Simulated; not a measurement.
**From PBEsol to G0W0: WSe2 (layers cut from the bulk crystal)**

Aim: the quasiparticle gap of WSe2 (layers cut from the bulk crystal), starting from PBEsol.

Main program and level: unnamed code; PBEsol, then G0W0 on it, plane waves, PAW.

**1. The starting structure**

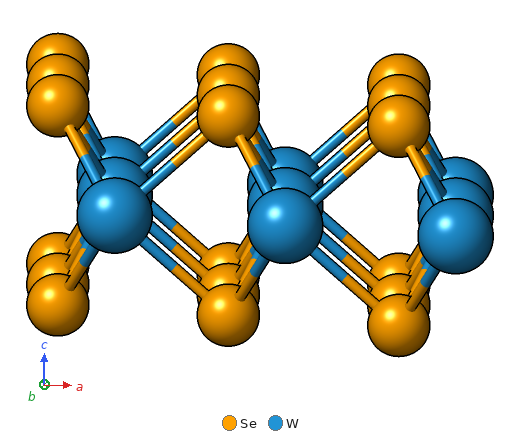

Start, viewed nearly edge on; selenium orange, tungsten blue. 3×3×1 cells are drawn.

The cell holds 3 atoms: 2 Se and 1 W. Cell: a = 3.290 Å, b = 3.290 Å, c = 33.900 Å, α = 90.0°, β = 90.0°, γ = 120.0°. It derives from WSe2. Vacuum lies along c.

The start is a generated structure, not a measured one. At the settings of the band run the largest force is still 0.07 eV/Å. Spin-orbit coupling is left out unless a step names it. The Coulomb interaction is cut off across the vacuum.

**2. Relaxing the structure**

A relaxation at this level of theory: leftover forces would pass straight into the levels.

This step: DFT, PBEsol-D3(BJ), plane waves, PAW; PAW set soft_1.

Contents of input.yaml:

```yaml
crystal:
  lattice:
    - [3.29, 0.0, 0.0]
    - [-1.645, 2.8492235785, 0.0]
    - [0.0, 0.0, 33.9]
  atoms:
    - { symbol: Se, position: [0.33333333, 0.66666667, 0.4506451351] }
    - { symbol: W, position: [0.66666667, 0.33333333, 0.5] }
    - { symbol: Se, position: [0.33333333, 0.66666667, 0.5493548649] }
  periodic: [true, true, false]
kpoints:
  mp_grid: { grid: [9, 9, 1] }
hamiltonian:
  xc: pbesol
  dispersion: d3bj
  pseudopotentials: { kind: paw, paw: { folder: soft_1 }, xc_functional: pbe }
scf:
  occupations: { method: fermi_dirac, width: 0.02 }
relax:
  f_tol: 0.01
  max_steps: 100
  cell: {}
```

The run is started by

```sh
> dft run input.yaml --threads 2 --pin off --max-ram 92160MiB --backend cuda --events-out ev --progress --plain --runs-dir out --devices 1 --max-vram 13GiB
```

Numbers of over 12 decimals in the logs are rounded to 6 here.

What it wrote:

```text
GPUs: using 1 of 1 available (devices: 1).
Engine: dft, x86_64-unknown-linux-gnu
Pseudopotentials: kind: paw
Pseudopotential: Se, paw, valence charge 16, recommended cutoff 420 eV (normal), soft_1/Se.paw
Pseudopotential: W, paw, valence charge 14, recommended cutoff 420 eV (normal), soft_1/W.paw
Functional definition: PBEsol
  exchange = pbesol_x
  correlation = pbesol_c
device memory: the entry about to start is reckoned to put 1.9 GiB on a device that reports 37.2 GiB free (of which the cap on the GPU budget leaves the run 13.0 GiB)
GPU FFT provider: cuFFT
GPU libraries: cuBLAS 13.8.2, cuFFT 12.4.0, cuSOLVER 12.3.4
Crystal: 3 atoms, lattice volume = 317.777 Å³
Basis set: ecut = 420 eV, 6305 PW (Γ), exchange–correlation on 48×48×480 points (8 copies of the dense FFT grid, shifted against one another)
Bands: 28, of which v1, the nominal top of the filled ones, is band 23 counted from 1 (22 counted from 0)
Symmetry: 12 space group operations
Space group: P-6m2 (ITA 187), of the structure as read, at distance tolerance 6.8e-5 Å
k-points: 12 of 81 (time reversal used)
Non-local potential: Se, projectors of the file, l = 0: 2, l = 1: 2, l = 2: 3, l = 3: 1
Non-local potential: W, projectors of the file, l = 0: 3, l = 1: 2, l = 2: 2, l = 3: 1
PAW form: soft (Blöchl's): semilocal exchange-correlation on the pseudo side does not see the compensation charge
PAW frozen core: Se, regenerated for the run's functional, and the local potential with it (the file was generated under x = pbe(κ = 0.804, μ = 0.219515), c = pbe(β = 0.066725))
PAW frozen core: W, regenerated for the run's functional, and the local potential with it (the file was generated under x = pbe(κ = 0.804, μ = 0.219515), c = pbe(β = 0.066725))
PAW one-centre angular grid: Se, 590 points (default); XC on 64 Gauss nodes
PAW one-centre angular grid: W, 590 points (default); XC on 64 Gauss nodes
Initial density: superposition of atomic densities (neutral atoms: chi_scale 0, normalization atom)
Initial wavefunctions: pseudopotential atomic-orbital guess
GPU buffer pool allocated for 138240 grid points (all kernels)
GPU transforms: local potential and band sums: pruned to the plane-wave sphere, on 24×24×225
Functional: x = pbesol(κ = 0.804, μ = 0.123457), c = pbesol(β = 0.046)
iter 1 solved again at ethr=2.53e-3 eV; its pass at ethr=3.10e-3 eV (dr2=1.16e0 eV) is discarded
SCF iter   1: F=—  HF=-21108.953900 eV  |F-HF|=—  |Δ(HF+E_count)|=         —  Δρ=1.50e-2  dr2=1.17e0  ethr=2.53e-3  ⟨swp⟩=1.7  Hψ=2971  notcnv=0
preconditioner: auto → Resta (q_TF=auto, 1.977 Å⁻¹)  ε∞=2.0  [insulator: Δε(μ)=1.540 eV  Ē_g=9.062 eV  σ=0.020 eV  W_gap=1.00  n_scr=20 (ndim 8)  ℏωp=8.8 eV  f_vac=0.783  D(μ)=0.00/eV (n_scr^D=0)  ε∞_Penn≈2.0  vacuum switching on, ρ_ref=6.0e-3 e/Å³]
SCF iter   2: F=—  HF=-21108.651558 eV  |F-HF|=—  |Δ(HF+E_count)|=   3.02e-1  Δρ=8.14e-3  dr2=2.17e-1  ethr=2.53e-3  ⟨swp⟩=3.1  Hψ=1004  notcnv=0  defer=12
SCF iter   3: F=—  HF=-21108.640583 eV  |F-HF|=—  |Δ(HF+E_count)|=   1.10e-2  Δρ=4.99e-3  dr2=2.54e-1  ethr=4.72e-4  ⟨swp⟩=3.9  Hψ=686  notcnv=0  defer=12
SCF iter   4: F=—  HF=-21108.602432 eV  |F-HF|=—  |Δ(HF+E_count)|=   3.82e-2  Δρ=1.55e-3  dr2=5.94e-3  ethr=4.72e-4  ⟨swp⟩=2.5  Hψ=520  notcnv=0  defer=12
SCF iter   5: F=—  HF=-21108.603314 eV  |F-HF|=—  |Δ(HF+E_count)|=   8.82e-4  Δρ=3.52e-4  dr2=6.08e-4  ethr=1.29e-5  ⟨swp⟩=3.3  Hψ=743  notcnv=0  defer=12
SCF iter   6: F=—  HF=-21108.603407 eV  |F-HF|=—  |Δ(HF+E_count)|=   9.26e-5  Δρ=1.16e-4  dr2=4.67e-5  ethr=1.32e-6  ⟨swp⟩=3.2  Hψ=658  notcnv=0  defer=12
SCF iter   7: F=—  HF=-21108.603523 eV  |F-HF|=—  |Δ(HF+E_count)|=   1.16e-4  Δρ=3.36e-5  dr2=6.89e-6  ethr=1.02e-7  ⟨swp⟩=2.8  Hψ=637  notcnv=0  defer=12
SCF iter   8: F=—  HF=-21108.603523 eV  |F-HF|=—  |Δ(HF+E_count)|=   3.06e-7  Δρ=1.33e-5  dr2=7.63e-7  ethr=1.50e-8  ⟨swp⟩=3.6  Hψ=684  notcnv=0  defer=12
SCF iter   9: F=-21108.603523 eV  HF=-21108.603523 eV  |F-HF|=2.12e-8  |Δ(HF+E_count)|=   5.68e-8  Δρ=1.25e-6  dr2=4.42e-9  ethr=2.17e-10  ⟨swp⟩=7.9  Hψ=1643  notcnv=0
SCF 1 converged in 9 iterations: F = -21108.603523 eV  dr2 = 4.42e-9
  greatest PAW one-centre occupation: 1.000 electrons in one spin orbital (limit 2), on the Se atom at site 2 (counted from 0), in its partial waves of l = 2
relax step   1: F+E_penalty+E_count = -21108.60352349 eV  Δ(F+E_penalty+E_count) = +0.000e0 eV  max|allowed force component| = 2.015e-1 eV/Å  Δτ_max = 0.0000 Å  P = -2.692 N/m  Ω = 317.777 Å³  fix = [c, alpha, beta]  reactions: c -0.000 N/m  (9 SCF iters, dr2 threshold 1.00e-7 eV, accepted)
[...]
relax step   2: F+E_penalty+E_count = -21108.62329853 eV  Δ(F+E_penalty+E_count) = -1.978e-2 eV  max|allowed force component| = 1.089e-1 eV/Å  Δτ_max = 0.0087 Å  P = +1.149 N/m  Ω = 304.820 Å³  energy of the carried Pulay correction = +5.791e-4 eV  fix = [c, alpha, beta]  reactions: c +0.000 N/m  (6 SCF iters, dr2 threshold 3.00e-7 eV, accepted)
[...]
relax step   3: F+E_penalty+E_count = -21108.62659198 eV  Δ(F+E_penalty+E_count) = -3.293e-3 eV  max|allowed force component| = 1.725e-2 eV/Å  Δτ_max = 0.0005 Å  P = -0.072 N/m  Ω = 308.386 Å³  energy of the carried Pulay correction = +4.173e-4 eV  fix = [c, alpha, beta]  reactions: c -0.000 N/m  (5 SCF iters, dr2 threshold 3.00e-7 eV, accepted)
[...]
relax step   4: F+E_penalty+E_count = -21108.62661631 eV  Δ(F+E_penalty+E_count) = -2.432e-5 eV  max|allowed force component| = 3.023e-3 eV/Å  Δτ_max = 0.0009 Å  P = -0.001 N/m  Ω = 308.282 Å³  energy of the carried Pulay correction = +4.220e-4 eV  fix = [c, alpha, beta]  reactions: c -0.000 N/m  (4 SCF iters, dr2 threshold 1.86e-8 eV, accepted)
[...]
relax step   5: F+E_penalty+E_count = -21108.62619943 eV  Δ(F+E_penalty+E_count) = +4.169e-4 eV  max|allowed force component| = 3.244e-3 eV/Å  Δτ_max = 0.0000 Å  P = -0.001 N/m  Ω = 308.282 Å³  fix = [c, alpha, beta]  reactions: c -0.000 N/m  stress off target by 1.13e-3 N/m on what of the cell is left free  SCF on the basis re-selected at this cell (its energy is not comparable with the rows above)  (7 SCF iters)
basis re-selected at this cell: Δ(F+E_penalty+E_count) = +4.169e-4 eV, ΔP = -0.001 N/m vs the last step (what re-selecting the basis moved, of the pressure what is left beyond the Pulay correction that the steps carried, after the strain that the cell walked since its last selection, with what the two solves' SCF thresholds leave and, on support functions, any second-order correction that the steps lacked; it is no m [...]
SCF converged after 7 iterations
Free energy (F): -21108.626199 eV
Harris-Foulkes:  -21108.626199 eV  (|F-HF|=1.46e-11)
Internal energy: -21108.626199 eV  (E = F + TS)
E sigma→0 (E₀):  -21108.626199 eV
Fermi energy:    -4.260915 eV
--- Per-component energies (eV) ---
  E_band       = -1658.427816
  E_kinetic    = 646.464828
  E_local      = -148123.645293  (includes V_loc(G=0)·N_el)
  E_nonlocal   = -727.982583
  E_hartree    = 73751.276446
  E_xc         = -436.334629
  E_vxc        = -413.480140  (∫ρ·V_xc dr)
  E_paw        = -12623.633583  (= ΣΔE_a)
  E_vpaw       = -542.337183  (= ΣTr[D̂ρ^β])
  E_aug_tail   = -0.000590  (compensation charges beyond the density's cutoff)
  E_ewald      = 66403.865912
  E_disp       = -0.875468  (pairwise vdW)
  E_core_change = 2.238761  (= ΣΔE_core)
  E_smearing   = -0.000000  (= −TS)
  E_closure    = -0.000000  (closes the sum)
  Σ components = -21108.626199   (vs F -21108.626199, Δ=0.00e0)
--- Forces (eV/Å), atoms counted from 1 ---
  atom   1  Se     0.00000000     0.00000000    -0.00324373
  atom   2  W     -0.00000000    -0.00000000     0.00000000
  atom   3  Se     0.00000000     0.00000000     0.00324373
  max |Σ_I F_I| component: 9.48e-17 eV/Å
--- 2D stress c σ (N/m, compression-positive) ---
       -0.001133       0.000000       0.000000
        0.000000      -0.001133       0.000000
        0.000000       0.000000       0.000000
  P = ½ c Tr σ = -0.0011 N/m
--- Band table (eV; the first three rows and the last of 12) ---
  k-point 0: bands = [... 19 lower, -7.3996, -6.2107, -6.2107, -5.6276, -1.9604 (-1.9604°), -1.9604 (-1.9604°), -1.7885, -1.7885, ... 1 higher]
  k-point 1: bands = [... 19 lower, -7.2062, -6.5306, -6.2474, -5.6655, -2.5514, -2.3425, -2.0368, -1.6446, ... 1 higher]
  k-point 2: bands = [... 19 lower, -7.1715, -6.7116, -6.6989, -6.0106, -3.1861, -2.4776, -2.3285, -1.0764, ... 1 higher]
  k-point 11: bands = [... 19 lower, -8.8741, -8.5361, -7.5552, -5.1076, -3.2934, -2.3571, -1.4247, 0.1543, ... 1 higher]
  ° read free of the cell's end (the report's vacuum.weakly_bound_levels)
--- Relaxed structure (4 steps of the walk, 4 accepted, 1 SCFs on fresh bases) ---
  F+E_penalty+E_count = -21108.62619943 eV   max|allowed force component| = 3.244e-3 eV/Å   (the final SCF, on the basis selected at the relaxed cell)
  cell:  # Å, volume = 308.2820 Å³
    - [3.240477, -5.4981847591460255e-18, 0.0]
    - [-1.620238, 2.806335, 0.0]
    - [0.0, 0.0, 33.9]
  atoms:
    - { symbol: Se, position: [0.333333, 0.666667, 0.450428] }
    - { symbol: W, position: [0.666667, 0.333333, 0.500000] }
    - { symbol: Se, position: [0.333333, 0.666667, 0.549572] }
```

Run time: 10 s. Hardware: 1 × NVIDIA H100 80GB HBM3 (shared by 6 runs) with 2 threads of AMD EPYC 7R13 (Zen 3), shared host; peak memory 1 GiB; 9.7 s of CPU time.

The steps of the relaxation:

| step | energy less that of the first step (eV) | largest force component (eV/Å) | volume (Å³) |
| --- | --- | --- | --- |
| 1 | 0.0000 | 0.2015 | 317.78 |
| 2 | -0.0198 | 0.1089 | 304.82 |
| 3 | -0.0231 | 0.0172 | 308.39 |
| 4 | -0.0231 | 0.0030 | 308.28 |
| 5* | -0.0227 | 0.0032 | 308.28 |

Relaxation steps marked * repeat the geometry before them on a plane-wave basis chosen anew for their cell, so energy and pressure can jump there.

Forces are held to the 12 operations that the run works with; a distortion that breaks them can't arise in this run.

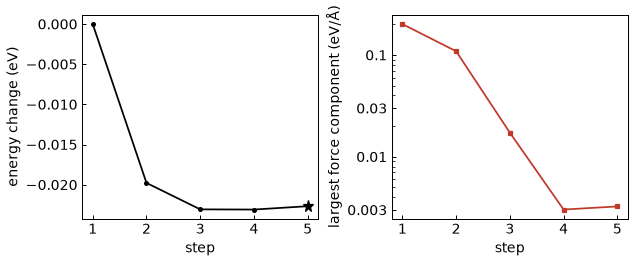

Energy and largest force along the relaxation. Stars mark steps on a basis chosen anew.

| cell as run | before | after | change |
| --- | --- | --- | --- |
| a (Å) | 3.290 | 3.240 | -1.5 % |
| b (Å) | 3.290 | 3.240 | -1.5 % |

The relaxed structure:

```xyz
3
Lattice="3.2405 0.0000 0.0000 -1.6202 2.8063 0.0000 0.0000 0.0000 33.9000" Properties=species:S:1:pos:R:3
Se    0.0000    1.8709   15.2695
W     1.6202    0.9354   16.9500
Se    0.0000    1.8709   18.6305
```

**3. Bands along the symmetry lines**

Levels along a band path, at the cheap level, show where the edges lie and whether the meshes to come will hold them.

This step: DFT, PBEsol, plane waves, PAW; PAW set soft_1.

The cell differs from the one that the last finished run ended in (c 33.900 → 29.900 Å).

Contents of input.yaml:

```yaml
crystal:
  lattice:
    - [3.2404767544, 0.0, 0.0]
    - [-1.6202383772, 2.8063351897, 0.0]
    - [0.0, 0.0, 29.9]
  atoms:
    - { symbol: Se, position: [0.3333333333, 0.6666666667, 0.4437964158] }
    - { symbol: W, position: [0.6666666667, 0.3333333333, 0.5] }
    - { symbol: Se, position: [0.3333333333, 0.6666666667, 0.5562035842] }
  periodic: [true, true, false]
kpoints:
  mp_grid: { grid: [6, 6, 1] }
  band_path:
    path:
      - [0, 0, 0]
      - [0.5, 0, 0]
      - [0.3333333333333, 0.3333333333333, 0]
      - [0, 0, 0]
    npoints: 10
hamiltonian:
  xc: pbesol
  pseudopotentials: { kind: paw, paw: { folder: soft_1 }, xc_functional: pbe }
scf:
  occupations: { method: fermi_dirac, width: 0.02 }
  n_extra_bands: 5
output:
  eigenvalues: true
  forces: true
  stress: true
  write_density: true
  write_potential: true
  elf: true
  volumetric_format: npy
```

What it wrote:

```text
[...]
GPUs: using 1 of 1 available (devices: 1).
[...]
GPU FFT provider: cuFFT
GPU libraries: cuBLAS 13.8.2, cuFFT 12.4.0, cuSOLVER 12.3.4
Crystal: 3 atoms, lattice volume = 271.907 Å³
Basis set: ecut = 420 eV, 5415 PW (Γ), exchange–correlation on 48×48×400 points (8 copies of the dense FFT grid, shifted against one another)
Bands: 28, of which v1, the nominal top of the filled ones, is band 23 counted from 1 (22 counted from 0)
Symmetry: 12 space group operations
[...]
k-points: 7 of 36 (time reversal used)
[...]
GPU buffer pool allocated for 115200 grid points (all kernels)
[...]
SCF iter   9: F=-21107.748081 eV  HF=-21107.748081 eV  |F-HF|=3.71e-8  |Δ(HF+E_count)|=   6.71e-8  Δρ=2.04e-6  dr2=1.11e-8  ethr=2.17e-10  ⟨swp⟩=24.7  Hψ=2425  notcnv=0
SCF 1 converged in 9 iterations: F = -21107.748081 eV  dr2 = 1.11e-8
[...]
NSCF: frozen V_eff on 31 k-points, pencils in batches of 32, up to order 124
WARN: The input density's exchange-correlation potential varies sharply where the density is thin. Do not read a vacuum level from v_tot or v_xc, or from such a field of the output density. On a cell that repeats whose density bears no net charge and no dipole along the vacuum's axis use v_es (v_loc + v_h of the components); under efield.dipole_correction with no amplitude use v_es + v_field, which holds any external [...]
SCF converged after 9 iterations
Free energy (F): -21107.748081 eV
[...]
Internal energy: -21107.748081 eV  (E = F + TS)
E sigma→0 (E₀):  -21107.748081 eV
Fermi energy:    -4.291881 eV
[...]
--- Forces (eV/Å), atoms counted from 1 ---
  atom   1  Se    -0.00000000     0.00000000    -0.06764871
  atom   2  W      0.00000000    -0.00000000     0.00000000
  atom   3  Se    -0.00000000     0.00000000     0.06764871
  max |Σ_I F_I| component: 1.09e-16 eV/Å
--- 2D stress c σ (N/m, compression-positive) ---
        1.592210       0.000000       0.000000
       -0.000000       1.592210       0.000000
        0.000000       0.000000       0.000000
  P = ½ c Tr σ = 1.5922 N/m
--- Band table (eV; the first three rows and the last of 7) ---
  k-point 0: bands = [... 19 lower, -7.3971, -6.2092, -6.2092, -5.6264, -1.9589 (-1.9589°), -1.9589 (-1.9589°), -1.7866, -1.7866, ... 1 higher]
  k-point 1: bands = [... 19 lower, -6.9818, -6.8400, -6.4241, -5.7788, -2.9773, -2.4422, -2.2638, -1.3539, ... 1 higher]
  k-point 2: bands = [... 19 lower, -7.7371, -7.1636, -6.4394, -6.1806, -2.9492, -2.6482, -1.7654, -0.6894, ... 1 higher]
  k-point 6: bands = [... 19 lower, -8.8725, -8.5351, -7.5538, -5.1048, -3.2917, -2.3554, -1.4219, 0.1559, ... 1 higher]
  ° read free of the cell's end (the report's vacuum.weakly_bound_levels)
```

It took 6 s on 1 × NVIDIA H100 80GB HBM3 (shared by 6 runs) with 2 threads; peak memory 1 GiB; 6.6 s of CPU time.

In the SCF lines HF is the Harris–Foulkes energy and dr2 the Hartree energy of the density residual, in eV; the loop may stop once dr2 is under the threshold and the program's other checks hold. Hψ counts applications of the Hamiltonian.

Numbers from this step:

- filled bands: 23
- gap: 1.648 eV
- valence top at: K
- conduction bottom at: k = (0.167, 0.167, 0.000)
- least direct gap: 1.813 eV
- cell height: 29.9 Å
- thickness between outer atoms: 3.361 Å
- ionisation potential (top face): 5.105 eV
- electron affinity (top face): 3.457 eV

The gap is indirect, with the least direct gap 0.17 eV higher.

The electronic bands at the labelled points (eV, zero at the top of the highest nominally filled band):

| point | band 20 | band 21 | band 22 | band 23 | band 24 | band 25 | band 26 | band 27 |
| --- | --- | --- | --- | --- | --- | --- | --- | --- |
| Γ | -2.29 | -1.10 | -1.10 | -0.52 | 3.15 | 3.15 | 3.32 | 3.32 |
| M | -2.99 | -2.27 | -1.05 | -0.77 | 2.66 | 2.91 | 3.78 | 4.56 |
| K | -3.77 | -3.43 | -2.45 | 0.00 | 1.81 | 2.75 | 3.68 | 5.26 |
| Γ | -2.29 | -1.10 | -1.10 | -0.52 | 3.15 | 3.15 | 3.32 | 3.32 |

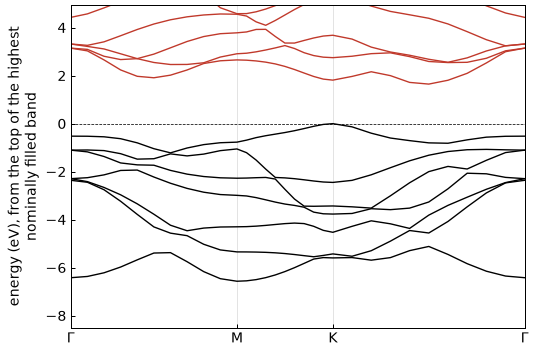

Electronic bands along the path; lines of filled and empty bands in two colours.

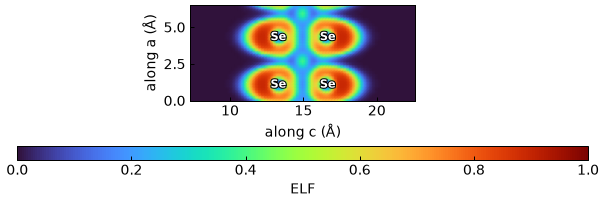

ELF in the ca plane at fractional y = 0.667, with atoms of Se within 0.2 Å of it. It is the smooth field of the valence electrons, not physical close to the nuclei. The far vacuum is left out of the map.

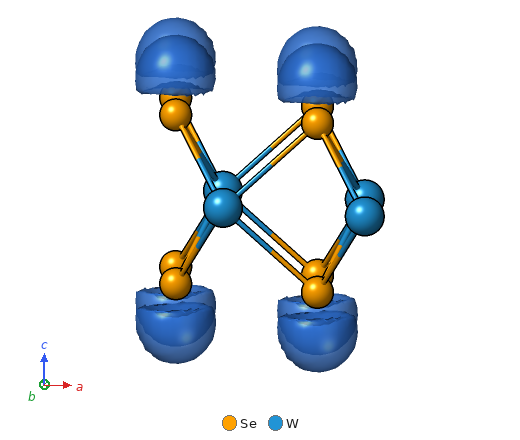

Surface of ELF = 0.81. 2×2×1 cells are drawn.

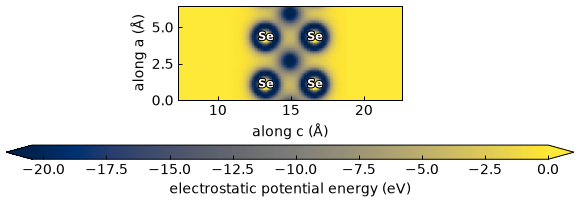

Electrostatic potential energy in the ca plane at fractional y = 0.667, with atoms of Se within 0.2 Å of it. With pseudopotentials it is smooth inside the atoms' cores, unlike the true potential. The far vacuum is left out of the map.

(Part 1 of 2 ends here.)

[Paths, hosts, dates, memory and timing lines, banners, echoed tables and standing remarks are left out of the program output.]

[Logs are printed without paths, hosts, clocks, repeated set-up lines and the standing remarks that a program may print on its own settings, such as how far it seeks lower states.]

[Runs of the session that timed out or met a known fault of the program may be left out.]

[Cells called generated may have been cut or substituted from an entry of the Crystallography Open Database or the Materials Project.]

[Hosts, paths, dates, database ids (printed as entryN), source tags and the programs' standing remarks are cut or masked in the printed files.]
